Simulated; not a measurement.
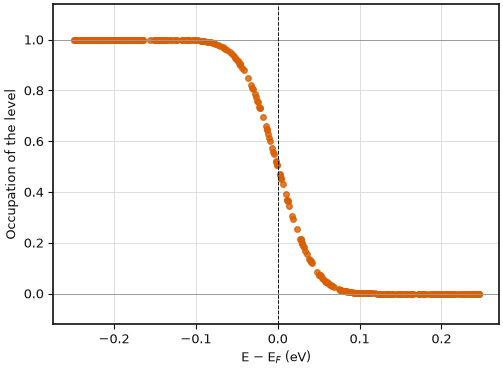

Occupations of the one-electron levels of the k mesh against their energy, from a run on CrB2, space group P6/mmm, 3 atoms in the cell, with the program.

Question: Name the smearing function and its width.

Answer: Gaussian smearing with a width of 0.05 eV. The occupations stay between 0 and 1 and die off fast, as an error function; the slope at the Fermi level is 1/(√π × width).

The run behind this (3 atoms in its input) took 12 s of wall time on 4 threads of AMD EPYC 9R45 (Zen 5), with a peak memory of 0.81 GiB. The host was shared, and the program was a development build.
